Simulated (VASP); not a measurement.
# Ag: density of states

Silver (Ag) (space group Fm3̄m, No. 225), a = 4.085 Å. A PBE calculation by VASP (14 × 14 × 14 k-points). Zero is the Fermi level.

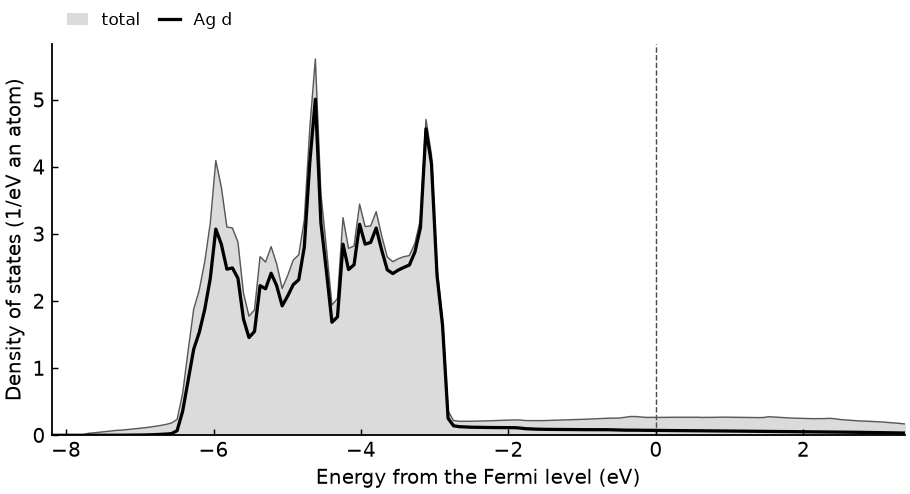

At the Fermi level there are 0.27 states per eV and atom. From about −7.7 eV up to zero the filled states follow one another without a break and hold 11 electrons an atom; taken together they are mostly Ag d (about 85 %). Of the uppermost eV alone Ag d makes up only about 30 %. Measured d states of silver lie about 1 eV deeper. Shares are parts of the total, and like the curves by orbital they count only what lies inside spheres round the atoms. The run leaves out spin–orbit coupling, which splits some of these states by up to a few tenths of an eV.

Measured cost: 7.4 s on 2 MPI ranks of Intel Xeon 6975P-C (Granite Rapids), shared host (VASP, SCF and DOS, PBE, Ag, 1 atom, k-mesh 14×14×14, cutoff 400 eV).
